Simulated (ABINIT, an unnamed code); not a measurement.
# TaC (Fm-3m): phonons and their coupling to the electrons

Aim: phonons of metallic TaC (Fm-3m) and how strongly they couple to the electrons.

Main program and level: ABINIT 10.8.3; DFT PBE, scalar-relativistic, plane waves, PseudoDojo norm-conserving pseudopotentials.

**What experiment says.**

For TaC, rock salt (pressed powder pellet), “Superconductivity and topological aspects of the rock-salt carbides NbC and TaC” (2020, arxiv:2006.02321) gives, by specific heat and Tc with McMillan formula: electron-phonon coupling λ (McMillan inversion of measured Tc and Debye temperature, mu*=0.13) 0.65 ± 0.03 [not directly measured: semi-empirical McMillan estimate from measured Tc and Debye …].

The database entry behind the starting cell differs from later determinations by our own check (0.1 to 0.3 % short, probably kX units), so it need not match the best structure at ambient conditions.

**1. The starting structure**

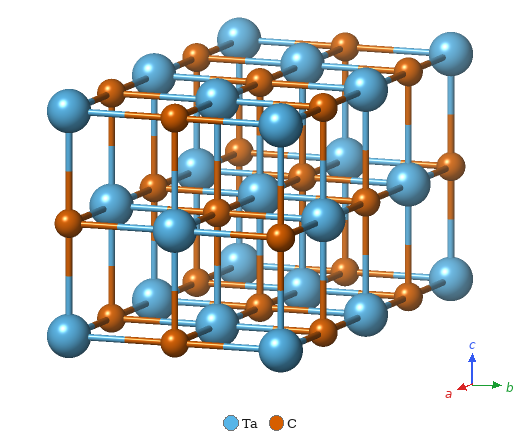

The starting structure, seen slightly off an axis (tantalum blue, carbon orange). 2×1×1 cells are drawn. This picture shows the conventional cell, with its axes. Some periodic images of atoms are drawn too.

**2. A first look**

A first run with smearing and empty bands tells whether the crystal has a gap, which decides between fixed occupations and smearing later on.

Contents of probe.abi:

```
# ground state
tolvrs 1.0d-08
prtden 1
prtwf 1

# basis, mesh and filling
ecut 37.0
ngkpt 8 8 8
nshiftk 1
shiftk 0.0 0.0 0.0
istwfk *1
occopt 7
tsmear 0.005
nband 15
nstep 100
diemac 9.0
prtebands 0
prtgsr 0

# cell and atoms
acell 3*1.0 Angstrom
rprim 
    0.0 2.223 2.223
    2.223 0.0 2.223
    2.223 2.223 0.0
ntypat 2
znucl 73 6
natom 2
typat 1 2
xred 
    0.0 0.0 0.0
    0.5 0.5 0.5
pp_dirpath "./pseudo"
pseudos "Ta.upf, C.upf"
```

Command:

```sh
OMP_NUM_THREADS=1 mpirun -n 16 abinit probe.abi > probe.log
```

Numbers of over 12 decimals in the logs are rounded to 6 here.

probe.abo, the main output file:

```text
[banners, grids, parts of the stress and lines that vanish by symmetry left out]
- input  file    -> probe.abi
- output file    -> probe.abo
- root for input  files -> probei
[...]
Symmetries : space group Fm -3 m (#225); Bravais cF (face-center cubic)
[...]
mpw =        1639          nfft =       46656          nkpt =          29
[...]
== DATASET  1 ==================================================================
[...]
-    --> not optimal distribution: autoparal keyword recommended in input file <--
[...]
cutoff_energies: {ecut:  37.0, pawecutdg:  -1.0, }
[...]
ETOT  1  -70.985783263558    -7.099E+01 1.548E-01 9.169E+02
 ETOT  2  -70.898893286709     8.689E-02 2.023E-02 1.516E+03
 ETOT  3  -71.170564659164    -2.717E-01 9.854E-03 1.036E+00
 ETOT  4  -71.170871162461    -3.065E-04 2.368E-03 2.734E-01
 ETOT  5  -71.170850931073     2.023E-05 1.546E-03 2.795E-01
 ETOT  6  -71.170901528401    -5.060E-05 7.182E-04 2.782E-02
 ETOT  7  -71.170906972678    -5.444E-06 2.287E-04 4.809E-04
 ETOT  8  -71.170907066383    -9.370E-08 1.847E-04 3.025E-06
 ETOT  9  -71.170907066978    -5.945E-10 7.567E-05 5.548E-09
 At SCF step    9       vres2   =  5.55E-09 < tolvrs=  1.00E-08 =>converged.
[...]
sigma(1 1)= -2.15034092E-04  sigma(3 2)=  0.00000000E+00
  sigma(2 2)= -2.15034092E-04  sigma(3 1)=  0.00000000E+00
  sigma(3 3)= -2.15034092E-04  sigma(2 1)=  0.00000000E+00
[...]
convergence: {deltae: -5.945E-10, res2:  5.548E-09, residm:  7.567E-05, diffor: null, }
etotal    :  -7.11709071E+01
[...]
sigma(1 1)= -2.15034092E-04  sigma(3 2)=  0.00000000E+00
  sigma(2 2)= -2.15034092E-04  sigma(3 1)=  0.00000000E+00
  sigma(3 3)= -2.15034092E-04  sigma(2 1)=  0.00000000E+00
[...]
- sigma(1 1)= -6.32652142E+00  sigma(3 2)=  0.00000000E+00
- sigma(2 2)= -6.32652142E+00  sigma(3 1)=  0.00000000E+00
- sigma(3 3)= -6.32652142E+00  sigma(2 1)=  0.00000000E+00
[...]
fcart     -0.0000000000E+00 -0.0000000000E+00 -0.0000000000E+00
           strten     -2.1503409243E-04 -2.1503409243E-04 -2.1503409243E-04
================================================================================

[key lines of the parts left out:]
pressure_GPa:   6.3265E+00
```

Run time: 3.6 s. Hardware: 16 MPI ranks of Arm Neoverse V2, shared host; 55 s of CPU time.

Read from the output:

```yaml
volume_per_atom: 10.99 Å³
pressure: 6.327 GPa
gap_on_the_k_mesh: 0 eV
```

No gap opens on this mesh, so smearing is kept; the printed pressure holds the stress of the finite basis too.

**3. Relaxing the cell and atoms**

The harmonic expansion needs vanishing forces, and a free crystal bears no stress, so cell and atoms are brought to rest. Stress is more sensitive to the basis than forces are: the last 3 Ha under the cutoff are smoothed with ecutsm, and the cutoff is raised above that of the later runs.

Contents of relax.abi:

```
# relaxation
ionmov 2
optcell 2
dilatmx 1.08
ntime 40
tolmxf 1.0d-05
tolvrs 1.0d-14
prtwf 0
prtden 0
chksymtnons 0

# basis, mesh and filling
ecut 46.0
ecutsm 3.0
ngkpt 10 10 10
nshiftk 1
shiftk 0.0 0.0 0.0
istwfk *1
occopt 7
tsmear 0.01
nband 15
nstep 100
diemac 1000000.0
prtebands 0
prtgsr 0

# cell and atoms
acell 3*1.0 Angstrom
rprim 
    0.0 2.223 2.223
    2.223 0.0 2.223
    2.223 2.223 0.0
ntypat 2
znucl 73 6
natom 2
typat 1 2
xred 
    0.0 0.0 0.0
    0.5 0.5 0.5
pp_dirpath "./pseudo"
pseudos "Ta.upf, C.upf"
```

Command:

```sh
OMP_NUM_THREADS=1 mpirun -n 16 abinit relax.abi > relax.log
```

relax.abo, the main output file:

```text
[banners, grids, parts of the stress and lines that vanish by symmetry left out]
- input  file    -> relax.abi
- output file    -> relax.abo
- root for input  files -> relaxi
[...]
Symmetries : space group Fm -3 m (#225); Bravais cF (face-center cubic)
[...]
mpw =        2812          nfft =       64000          nkpt =          47
[...]
== DATASET  1 ==================================================================
[...]
cutoff_energies: {ecut:  46.0, pawecutdg:  -1.0, }
[...]
ETOT  1  -70.985513339352    -7.099E+01 1.453E-01 1.267E+03
 ETOT  2  -70.941396712923     4.412E-02 3.201E-02 1.749E+03
 ETOT  3  -71.171249568913    -2.299E-01 4.861E-02 1.137E+00
 ETOT  4  -71.171645228056    -3.957E-04 8.866E-03 2.593E-01
 ETOT  5  -71.171647306361    -2.078E-06 3.052E-03 1.520E-01
[...]
At SCF step   11       vres2   =  2.00E-15 < tolvrs=  1.00E-14 =>converged.
[...]
sigma(1 1)= -2.22969688E-04  sigma(3 2)=  0.00000000E+00
  sigma(2 2)= -2.22969688E-04  sigma(3 1)=  0.00000000E+00
  sigma(3 3)= -2.22969688E-04  sigma(2 1)=  0.00000000E+00
[...]
convergence: {deltae:  1.123E-12, res2:  1.995E-15, residm:  1.850E-04, diffor: null, }
etotal    :  -7.11716697E+01
[...]
ETOT  1  -71.170699551105    -7.117E+01 1.143E-04 1.343E+01
[...]
At SCF step    9       vres2   =  4.00E-16 < tolvrs=  1.00E-14 =>converged.
[...]
sigma(1 1)=  5.60793289E-06  sigma(3 2)=  0.00000000E+00
  sigma(2 2)=  5.60793289E-06  sigma(3 1)=  0.00000000E+00
  sigma(3 3)=  5.60793289E-06  sigma(2 1)=  0.00000000E+00
[...]
convergence: {deltae: -1.009E-12, res2:  4.002E-16, residm:  6.924E-06, diffor: null, }
etotal    :  -7.11719894E+01
[...]
ETOT  1  -71.171988750432    -7.117E+01 3.241E-06 8.498E-03
[...]
At SCF step    8       vres2   =  8.82E-17 < tolvrs=  1.00E-14 =>converged.
[...]
sigma(1 1)=  1.36783052E-07  sigma(3 2)=  0.00000000E+00
  sigma(2 2)=  1.36783052E-07  sigma(3 1)=  0.00000000E+00
  sigma(3 3)=  1.36783052E-07  sigma(2 1)=  0.00000000E+00
[...]
convergence: {deltae: -4.263E-13, res2:  8.820E-17, residm:  1.136E-07, diffor: null, }
etotal    :  -7.11719896E+01
[...]
ETOT  1  -71.171989576491    -7.117E+01 4.952E-08 5.304E-06
[...]
ETOT  6  -71.171989577008    -1.023E-12 3.968E-09 2.711E-14
 ETOT  7  -71.171989577007     4.974E-13 1.103E-09 3.003E-17
 At SCF step    7       vres2   =  3.00E-17 < tolvrs=  1.00E-14 =>converged.
[...]
sigma(1 1)= -8.88062783E-11  sigma(3 2)=  0.00000000E+00
  sigma(2 2)= -8.88062852E-11  sigma(3 1)=  0.00000000E+00
  sigma(3 3)= -8.88062852E-11  sigma(2 1)=  0.00000000E+00
[...]
convergence: {deltae:  4.974E-13, res2:  3.003E-17, residm:  1.103E-09, diffor: null, }
etotal    :  -7.11719896E+01
[...]
At Broyd/MD step   4, gradients are converged :
[...]
sigma(1 1)= -8.88062783E-11  sigma(3 2)=  0.00000000E+00
  sigma(2 2)= -8.88062852E-11  sigma(3 1)=  0.00000000E+00
  sigma(3 3)= -8.88062852E-11  sigma(2 1)=  0.00000000E+00
[...]
- sigma(1 1)= -2.61277091E-06  sigma(3 2)=  0.00000000E+00
- sigma(2 2)= -2.61277112E-06  sigma(3 1)=  0.00000000E+00
- sigma(3 3)= -2.61277112E-06  sigma(2 1)=  0.00000000E+00
[...]
fcart     -0.0000000000E+00 -0.0000000000E+00 -0.0000000000E+00
           strten     -8.8806278303E-11 -8.8806285242E-11 -8.8806285242E-11
================================================================================

[key lines of the parts left out:]
pressure_GPa:   2.6128E-06
Total energy (etotal) [Ha]= -7.11719895770072E+01
```

Run time: 17 s. Hardware: 16 MPI ranks.

Step by step:

| step | energy less that of the first step (eV) | largest force (eV/Å) | volume (Å³) |
| --- | --- | --- | --- |
| 1 | 0.0000 | 0.0000 | 21.97 |
| 2 | -0.0087 | 0.0000 | 22.41 |
| 3 | -0.0087 | 0.0000 | 22.40 |
| 4 | -0.0087 | 0.0000 | 22.40 |

| conventional cell, symmetrised | before | after | change |
| --- | --- | --- | --- |
| a (Å) | 4.446 | 4.475 | +0.7 % |
| b (Å) | 4.446 | 4.475 | +0.7 % |
| c (Å) | 4.446 | 4.475 | +0.7 % |
| volume (Å³/atom) | 10.99 | 11.20 | +2.0 % |

The relaxed structure:

```
Ta C
1.0
     0.00000    2.23749    2.23749
     2.23749    0.00000    2.23749
     2.23749    2.23749    0.00000
Ta C
1 1
Cartesian
  0.0000 0.0000 0.0000
  2.2375 2.2375 2.2375
```

This step gave:

| Item | Value |
| --- | --- |
| volume per atom | 11.20 Å³ |
| pressure | 2.61e-6 GPa |

The volume changes by +2.0 % in this run and stands +2.0 % from the first cell.

**4. Ground state**

The response is built on these wavefunctions, so the potential is converged far more tightly than an energy would need. Smearing stays on, as the first look found no gap above 0.3 eV.

Contents of gs.abi:

```
# ground state
tolvrs 1.0d-16
prtden 1
prtwf 1

# basis, mesh and filling
ecut 37.0
ngkpt 12 12 12
nshiftk 1
shiftk 0.0 0.0 0.0
istwfk *1
occopt 7
tsmear 0.01
nband 15
nstep 100
diemac 1000000.0
prtebands 0
prtgsr 0

# cell and atoms
acell 3*1.0 Angstrom
rprim 
    0.0 2.237488551 2.237488551
    2.237488551 0.0 2.237488551
    2.237488551 2.237488551 0.0
ntypat 2
znucl 73 6
natom 2
typat 1 2
xred 
    0.0 0.0 0.0
    0.5 0.5 0.5
pp_dirpath "./pseudo"
pseudos "Ta.upf, C.upf"
```

Command:

```sh
OMP_NUM_THREADS=1 mpirun -n 16 abinit gs.abi > gs.log
```

gs.abo, the main output file:

```text
[banners, grids, parts of the stress and lines that vanish by symmetry left out]
- input  file    -> gs.abi
- output file    -> gs.abo
- root for input  files -> gsi
[...]
Symmetries : space group Fm -3 m (#225); Bravais cF (face-center cubic)
[...]
mpw =        1660          nfft =       46656          nkpt =          72
[...]
== DATASET  1 ==================================================================
[...]
cutoff_energies: {ecut:  37.0, pawecutdg:  -1.0, }
[...]
ETOT  1  -70.983934753742    -7.098E+01 1.405E-01 9.259E+02
 ETOT  2  -70.929440928769     5.449E-02 3.690E-02 1.324E+03
 ETOT  3  -71.171386609141    -2.419E-01 9.885E-03 1.036E+00
 ETOT  4  -71.171646200513    -2.596E-04 1.784E-02 1.901E-01
 ETOT  5  -71.171641745893     4.455E-06 2.959E-03 1.407E-01
[...]
ETOT 11  -71.171670756603     9.521E-13 6.180E-04 2.271E-15
 ETOT 12  -71.171670756604    -1.037E-12 5.137E-04 5.511E-18
 At SCF step   12       vres2   =  5.51E-18 < tolvrs=  1.00E-16 =>converged.
[...]
sigma(1 1)=  5.29647314E-06  sigma(3 2)=  0.00000000E+00
  sigma(2 2)=  5.29647314E-06  sigma(3 1)=  0.00000000E+00
  sigma(3 3)=  5.29647314E-06  sigma(2 1)=  0.00000000E+00
[...]
convergence: {deltae: -1.037E-12, res2:  5.511E-18, residm:  5.137E-04, diffor: null, }
etotal    :  -7.11716708E+01
[...]
sigma(1 1)=  5.29647314E-06  sigma(3 2)=  0.00000000E+00
  sigma(2 2)=  5.29647314E-06  sigma(3 1)=  0.00000000E+00
  sigma(3 3)=  5.29647314E-06  sigma(2 1)=  0.00000000E+00
[...]
- sigma(1 1)=  1.55827620E-01  sigma(3 2)=  0.00000000E+00
- sigma(2 2)=  1.55827620E-01  sigma(3 1)=  0.00000000E+00
- sigma(3 3)=  1.55827620E-01  sigma(2 1)=  0.00000000E+00
[...]
fcart     -0.0000000000E+00 -0.0000000000E+00 -0.0000000000E+00
           strten      5.2964731381E-06  5.2964731381E-06  5.2964731381E-06
================================================================================

[key lines of the parts left out:]
pressure_GPa:  -1.5583E-01
```

Wall time 6.8 s (16 MPI ranks); 1.8 min of CPU time.

This step gave:

```yaml
pressure: -0.1558 GPa
```

The cell stands at -0.16 GPa: the relaxation ran with a smoothed and higher cutoff and on another k mesh.

(Continued in part 2 of 6.)

[Host names and launcher messages were left out of these logs when they were recorded.]

[Logs are printed without paths, hosts, clocks, repeated set-up lines and the standing remarks that a program may print on its own settings, such as how far it seeks lower states.]

[Hosts, paths, dates, database ids (printed as entryN), source tags and the programs' standing remarks are cut or masked in the printed files.]
